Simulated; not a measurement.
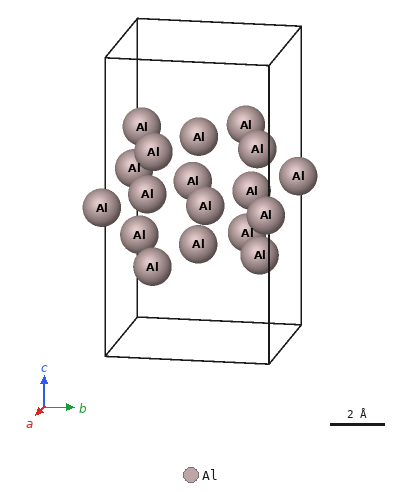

**Figure 1.** The structure as given in the input (spheres-only view of the cell of the calculation, with the vacuum cut short, seen slightly off an axis).

# Single-point calculation of Al

The run: single-point calculation of Al (slab, 15 atoms in the cell). Method and program: DFT PBE, scalar-relativistic, plane waves, PAW, no spin polarisation.

The structure derives from an entry of the Crystallography Open Database. It belongs to a series of runs on one base structure; here: the film alone at its places in the stack. Figures and captions count atoms from 1; the log counts them from 0 in places.

### Input
```yaml
crystal:
  lattice:
    - [6.1938710141, 0.0, 0.0]
    - [0.0, 6.1938710141, 0.0]
    - [0.0, 0.0, 29.1828197873]
  atoms:
    - { symbol: Al, position: [0.5330687614, 0.4756458226, 0.5993491304] }
    - { symbol: Al, position: [0.7289794013, 0.8887244459, 0.5992419906] }
    - { symbol: Al, position: [0.9457028718, 0.2783719854, 0.5892672122] }
    - { symbol: Al, position: [0.1256986242, 0.6929651614, 0.5958259877] }
    - { symbol: Al, position: [0.334809435, 0.0779710846, 0.5976550521] }
    - { symbol: Al, position: [0.2257050143, 0.3819655151, 0.6652963407] }
    - { symbol: Al, position: [0.432634869, 0.7816411723, 0.667407767] }
    - { symbol: Al, position: [0.6309161272, 0.184775149, 0.6669445105] }
    - { symbol: Al, position: [0.8360877867, 0.578907772, 0.6663813247] }
    - { symbol: Al, position: [0.0294870469, -0.0139029804, 0.6678184874] }
    - { symbol: Al, position: [0.9285167103, 0.2812371773, 0.7386058993] }
    - { symbol: Al, position: [0.1338458716, 0.6878271224, 0.737287359] }
    - { symbol: Al, position: [0.3309607126, 0.092107514, 0.7388984727] }
    - { symbol: Al, position: [0.5274582738, 0.4788863228, 0.7399123934] }
    - { symbol: Al, position: [0.7277532298, 0.8746962907, 0.7379931433] }
basis:
  ecutwfc: 420
kpoints:
  mp_grid: { grid: [6, 6, 1] }
hamiltonian:
  xc: pbe
scf:
  occupations: { method: gaussian, width: 0.1 }
output:
  forces: true
  stress: true
  eigenvalues: true
efield:
  axis: 3
  dipole_correction: true
  ramp_width: 0.04
```

Run as:
```bash
dft run input.yaml --threads 4 --pin off --max-ram 10240MiB --backend cpu --events-out ev --progress --plain --runs-dir out
```

### The program's output
```
Engine: dft, x86_64-unknown-linux-gnu
Pseudopotentials: kind: paw
Pseudopotential: Al, paw, valence charge 3, recommended cutoff 420 eV (normal), Al.paw
Functional definition: PBE
  parameter kappa = 0.804
  parameter beta = 0.06672455060314922
  exchange = pbe_x(kappa = kappa, mu = beta*pi^2/3)
  correlation = pbe_c(beta = beta)
Crystal: 15 atoms, lattice volume = 1119.571 Å³
Basis set: ecut = 420 eV, 21901 PW (Γ), exchange–correlation on 90×90×400 points (8 copies of the dense FFT grid, shifted against one another)
Bands: 38, of which v1, the nominal top of the filled ones, is band 23 counted from 1 (22 counted from 0)
Symmetry: 1 space group operations
Space group: P1 (ITA 1), of the structure as read, at distance tolerance 1.0e-4 Å
k-points: 20 of 36 (time reversal used)
Non-local potential: Al, projectors of the file, l = 0: 2, l = 1: 2, l = 2: 1
PAW form: soft (Blöchl's): semilocal exchange-correlation on the pseudo side does not see the compensation charge
PAW one-centre angular grid: Al, 110 points (default); XC on 64 Gauss nodes
Initial density: superposition of atomic densities (neutral atoms: chi_scale 0, normalization atom), corrected by the library's trained network
Initial wavefunctions: pseudopotential atomic-orbital guess
Functional: x = pbe(κ = 0.804, μ = 0.2195149727645171), c = pbe(β = 0.06672455060314922)
SCF iter   1: F=—  HF=-8057.783978 eV  |F-HF|=—  |Δ(HF+E_count)|=         —  Δρ=7.62e-4  dr2=3.19e-2  ethr=1.77e-3  p=-0.000 e·Å  D=-3.19e-5 V/Å  ΔV_dip=0.00 eV  dr2_dipole=3.20e-4  V_vac-E_F(+/−)=4.20/4.20 eV  ⟨swp⟩=12.6  Hψ=5053  notcnv=0  defer=2
efield: sawtooth ramp at fractional position 0.1446 (placed from the atoms, in the widest stretch of the axis that holds none; the zero of the levels goes with the place), width 0.0400; the density the first Hamiltonian is built on has a dipole p = -0.000 e·Å; the dipole correction subtracts the counter field D = -3.19e-5 V/Å, which shifts the + side's vacuum level by +0.00 eV against the − side's; the planar-averaged density in the ramp window peaks in size at 6.3e-7 e/Å³
preconditioner: auto → LDOS  [metal: Δε(μ)=0.092 eV  Ē_g=6.134 eV  σ=0.100 eV  W_gap=0.45  n_scr=86 (ndim 8)  ℏωp=7.4 eV  f_vac=0.670  D(μ)=7.13/eV (n_scr^D=20)  β→1.0]
SCF iter   2: F=—  HF=-8057.783414 eV  |F-HF|=—  |Δ(HF+E_count)|=   5.64e-4  Δρ=2.93e-4  dr2=2.47e-3  ethr=7.10e-5  p=-0.001 e·Å  D=-1.44e-4 V/Å  ΔV_dip=0.00 eV  dr2_dipole=1.22e-6  V_vac-E_F(+/−)=4.32/4.31 eV  ⟨swp⟩=2.1  Hψ=1383  notcnv=0  defer=30
SCF iter   3: F=—  HF=-8057.783753 eV  |F-HF|=—  |Δ(HF+E_count)|=   3.39e-4  Δρ=6.06e-5  dr2=2.49e-4  ethr=5.49e-6  p=-0.001 e·Å  D=-1.66e-4 V/Å  ΔV_dip=0.00 eV  dr2_dipole=2.13e-7  V_vac-E_F(+/−)=4.33/4.33 eV  ⟨swp⟩=2.0  Hψ=1003  notcnv=0  defer=30
SCF iter   4: F=—  HF=-8057.783767 eV  |F-HF|=—  |Δ(HF+E_count)|=   1.35e-5  Δρ=1.22e-5  dr2=4.96e-6  ethr=5.54e-7  p=-0.001 e·Å  D=-1.18e-4 V/Å  ΔV_dip=0.00 eV  dr2_dipole=3.52e-7  V_vac-E_F(+/−)=4.33/4.33 eV  ⟨swp⟩=2.0  Hψ=966  notcnv=0  defer=30
SCF iter   5: F=—  HF=-8057.783693 eV  |F-HF|=—  |Δ(HF+E_count)|=   7.33e-5  Δρ=2.89e-6  dr2=1.46e-7  ethr=1.10e-8  p=-0.001 e·Å  D=-1.32e-4 V/Å  ΔV_dip=0.00 eV  dr2_dipole=4.16e-9  V_vac-E_F(+/−)=4.33/4.33 eV  ⟨swp⟩=2.5  Hψ=1204  notcnv=0  defer=30
SCF iter   6: F=-8057.783694 eV  HF=-8057.783694 eV  |F-HF|=5.56e-8  |Δ(HF+E_count)|=   3.12e-7  Δρ=8.16e-7  dr2=1.87e-8  ethr=2.22e-10  p=-0.001 e·Å  D=-1.25e-4 V/Å  ΔV_dip=0.00 eV  dr2_dipole=2.07e-9  V_vac-E_F(+/−)=4.33/4.33 eV  ⟨swp⟩=27.8  Hψ=5518  notcnv=0
SCF 1 converged in 6 iterations: F = -8057.783694 eV  dr2 = 1.87e-8
  greatest PAW one-centre occupation: 0.491 electrons in one spin orbital (limit 2), on the Al atom at site 2 (counted from 0), in its partial waves of l = 0
```

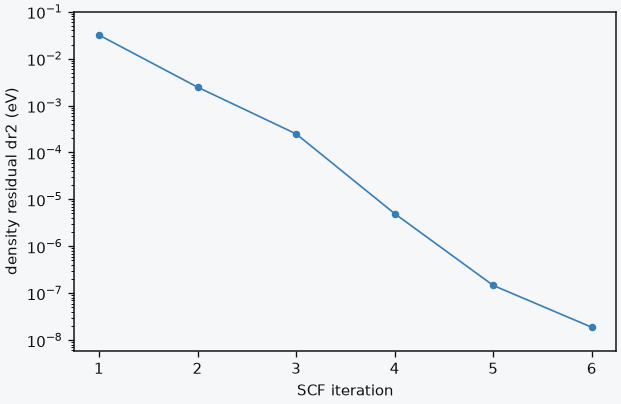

**Figure 2.** Convergence of the self-consistent field: density residual dr2 against the SCF iteration. The residual falls at every step.

```
SCF converged after 6 iterations
Free energy (F): -8057.783694 eV
Harris-Foulkes:  -8057.783694 eV  (|F-HF|=5.56e-8)
Internal energy: -8057.746142 eV  (E = F + TS)
E sigma→0 (E₀):  -8057.764918 eV
Entropy (-TS):   -0.037551 eV (-2.503 meV/atom)
Fermi energy:    -1.595129 eV
Dipole field:    D = -0.000150 V/Å  (p = -0.000931 e·Å, saw-weighted, corrected)
Work function:   Φ+ = 4.3301 eV   Φ− = 4.3257 eV
Levels:          The Fermi level and band energies are counted from a zero that moves with the ramp; work functions are not
--- Per-component energies (eV) ---
  E_band       = -252.907176
  E_kinetic    = 326.042936
  E_local      = -14217.372606  (includes V_loc(G=0)·N_el)
  E_nonlocal   = 160.219517
  E_hartree    = 6977.077860
  E_xc         = -585.915127
  E_vxc        = -420.508100  (∫ρ·V_xc dr)
  E_paw        = -7010.516485  (= ΣΔE_a)
  E_vpaw       = -55.448091  (= ΣTr[D̂ρ^β])
  E_aug_tail   = -0.000031  (compensation charges beyond the density's cutoff)
  E_efield     = 0.000000  (sawtooth field / dipole correction)
  E_vefield    = 0.000514  (∫n·V_field dr)
  E_ewald      = 6292.717793
  E_smearing   = -0.037551  (= −TS)
  E_closure    = 0.000000  (closes the sum)
  Σ components = -8057.783694   (vs F -8057.783694, Δ=0.00e0)
--- Forces (eV/Å), atoms counted from 1 ---
  atom   1  Al     0.05109840     0.20207277    -0.45691319
  atom   2  Al     0.03244663    -0.14967651    -0.39773342
  atom   3  Al    -0.20348609     0.13187897     0.19635265
  atom   4  Al     0.12898739    -0.21299221    -0.16505047
  atom   5  Al    -0.00660487     0.03888366    -0.28140416
  atom   6  Al     0.07912220     0.03848292     0.18847407
  atom   7  Al    -0.09502562    -0.03891220     0.12597796
  atom   8  Al     0.07033278    -0.00687195     0.22139003
  atom   9  Al    -0.10937472     0.01094178     0.10073816
  atom  10  Al     0.03871094    -0.00535532    -0.00216911
  atom  11  Al     0.01579766     0.05405394     0.08793336
  atom  12  Al    -0.05323242    -0.06778230     0.18043609
  atom  13  Al    -0.00068080    -0.21095984     0.05292078
  atom  14  Al     0.05486443     0.11711624    -0.00113859
  atom  15  Al    -0.00295458     0.09911719     0.15025847
  max |Σ_I F_I| component: 7.26e-5 eV/Å
--- Stress (GPa, compression-positive) ---
        0.029726       0.005795       0.010408
        0.005795       0.016286      -0.007912
        0.010408      -0.007912       0.446229
  P = ⅓ Tr σ = 0.1641 GPa (1.641 kbar)
--- Band table (eV; the first three rows and the last of 20) ---
  k-point 0: bands = ["-12.1743", "-10.0154", "-8.4573", "-8.4160", "-8.3746", "-8.3132", "-6.7948", "-6.3361", "-6.2678", "-6.2363", "-6.2065", "-4.7788", "-4.7580", "-4.7083", "-4.6606", "-3.7511", "-3.1139", "-3.0708", "-3.0574", "-3.0320", "-2.7149", "-2.6483", "-2.6165", "-2.5535", "-0.2968", "-0.1919", "-0.1431", "-0.1167", "0.1619", "0.5161", "0.5287", "0.5537", "0.6278", "2.0569", "2.5621", "2.5952", "2.6278", "2.6608"]
  k-point 1: bands = ["-12.0679", "-9.9110", "-9.5343", "-8.3198", "-8.2552", "-7.4048", "-7.0542", "-6.6832", "-6.1790", "-6.1319", "-5.8571", "-5.7897", "-4.9462", "-4.2138", "-3.7612", "-3.7166", "-3.6382", "-3.5003", "-3.3910", "-2.9625", "-2.9336", "-1.8334", "-1.4970", "-1.4263", "-1.1148", "-0.4920", "-0.4567", "-0.1772", "-0.0316", "0.2572", "0.5072", "1.0119", "1.6673", "1.7234", "2.1616", "2.3824", "2.5036", "2.6115"]
  k-point 2: bands = ["-11.7491", "-10.4789", "-9.5940", "-8.3386", "-8.0095", "-7.9439", "-6.7795", "-6.7064", "-6.3731", "-5.8751", "-5.8269", "-5.5242", "-5.1195", "-4.6487", "-4.6053", "-3.4749", "-3.3280", "-2.7055", "-2.6742", "-2.6025", "-2.1550", "-1.9546", "-1.5160", "-1.3202", "-0.9207", "-0.6229", "-0.2072", "0.0317", "0.1164", "0.2072", "0.5137", "1.2656", "1.3083", "1.4975", "1.6739", "1.7470", "1.9154", "2.3700"]
  k-point 19: bands = ["-10.3289", "-10.2970", "-10.2590", "-10.1886", "-8.2055", "-8.1434", "-8.0967", "-8.0662", "-4.9999", "-4.9118", "-4.8751", "-4.8038", "-3.5846", "-3.5832", "-2.9550", "-2.9458", "-2.8884", "-2.8647", "-2.2563", "-2.0616", "-1.9789", "-1.9322", "-1.8700", "-1.7778", "-1.5776", "-1.5672", "-0.8467", "-0.8238", "-0.7858", "-0.7742", "-0.0682", "0.4132", "1.4346", "1.4493", "1.5481", "1.8241", "1.8416", "1.9068"]
```

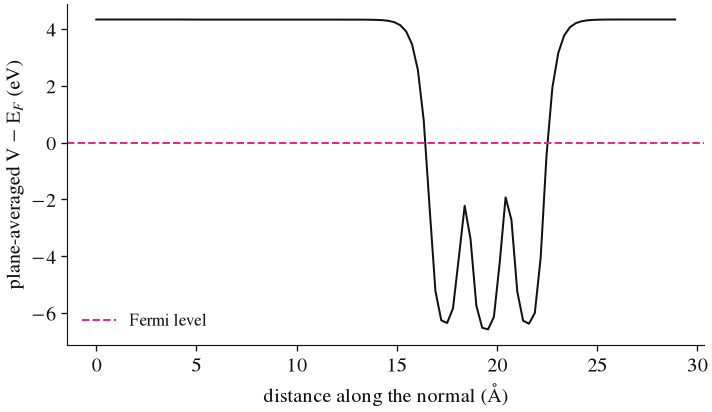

**Figure 3.** Plane average of the electrostatic potential energy of an electron across the cell, from the Fermi level. The vacuum level lies 4.33 eV above the Fermi level.

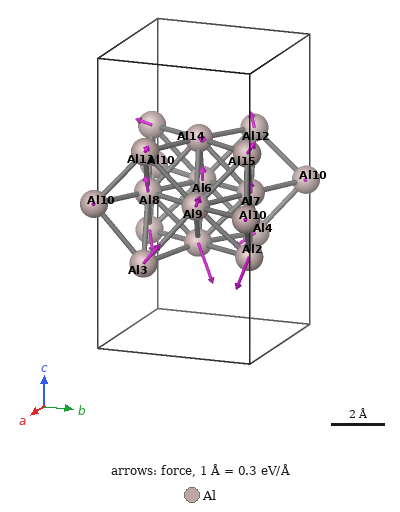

**Figure 4.** Forces on the atoms as pink arrows (ball-and-stick view of the cell of the calculation, with the vacuum cut short, seen slightly off an axis; atoms are numbered from 1 in the order of the input). The largest act on Al1 (0.50 eV/Å); Al2 (0.43 eV/Å); Al3 (0.31 eV/Å); Al4 (0.30 eV/Å), among others. The geometry is not a stationary point of this energy.

### Key numbers

```tsv
quantity	value
outcome	converged
electrons treated	45
free energy	−8057.7837 eV
work function, top face	4.33 eV
work function, bottom face	4.33 eV
Fermi energy	−1.595 eV
gap on the k-point mesh	none (metallic)
work function (upper face)	4.33 eV
largest force (length of the vector)	0.502 eV/Å
hardware	4 threads of Intel Xeon (Granite Rapids), 32 GiB of memory available, shared host
wall time	13 s (CPU time 49 s)
peak memory	1.8 GiB
```
